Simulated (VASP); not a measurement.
# Band structure of Mo₃Si, by element

Mo₃Si, cubic, space group Pm3̄n (No. 223), with a = 4.879 Å. An r²SCAN calculation by VASP (6 × 6 × 6 k-points). The size of the dots shows how much of each state lies on each element, as shares of the weight projected on atoms.

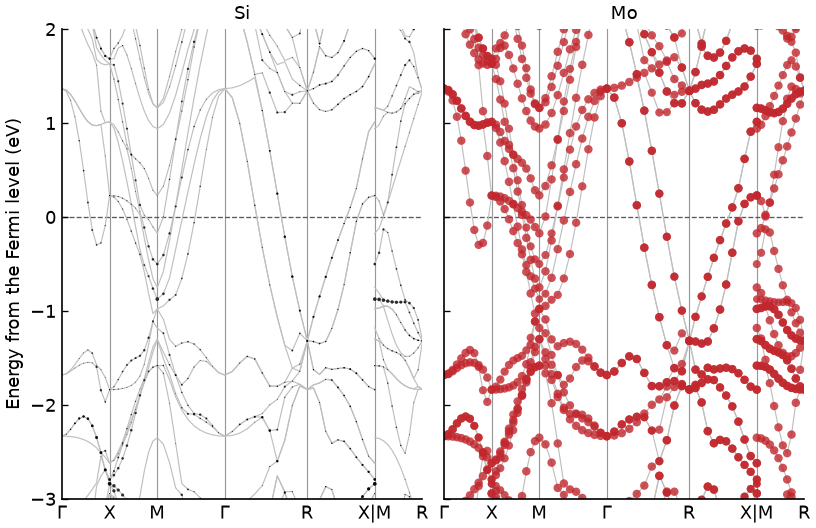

Within 0.3 eV of the Fermi level the states on these lines have 98 % of their weight on Mo and 2 % on Si. The run leaves out spin–orbit coupling, which splits some of these bands by up to a few tenths of an eV.

Cost of the run (VASP, SCF and bands, r2SCAN+rVV10, SiMo3, 8 atoms, k-mesh 6×6×6, cutoff 400 eV): 2.3 min of wall time on 4 MPI ranks of Intel Xeon Platinum 8488C (Sapphire Rapids), shared host.
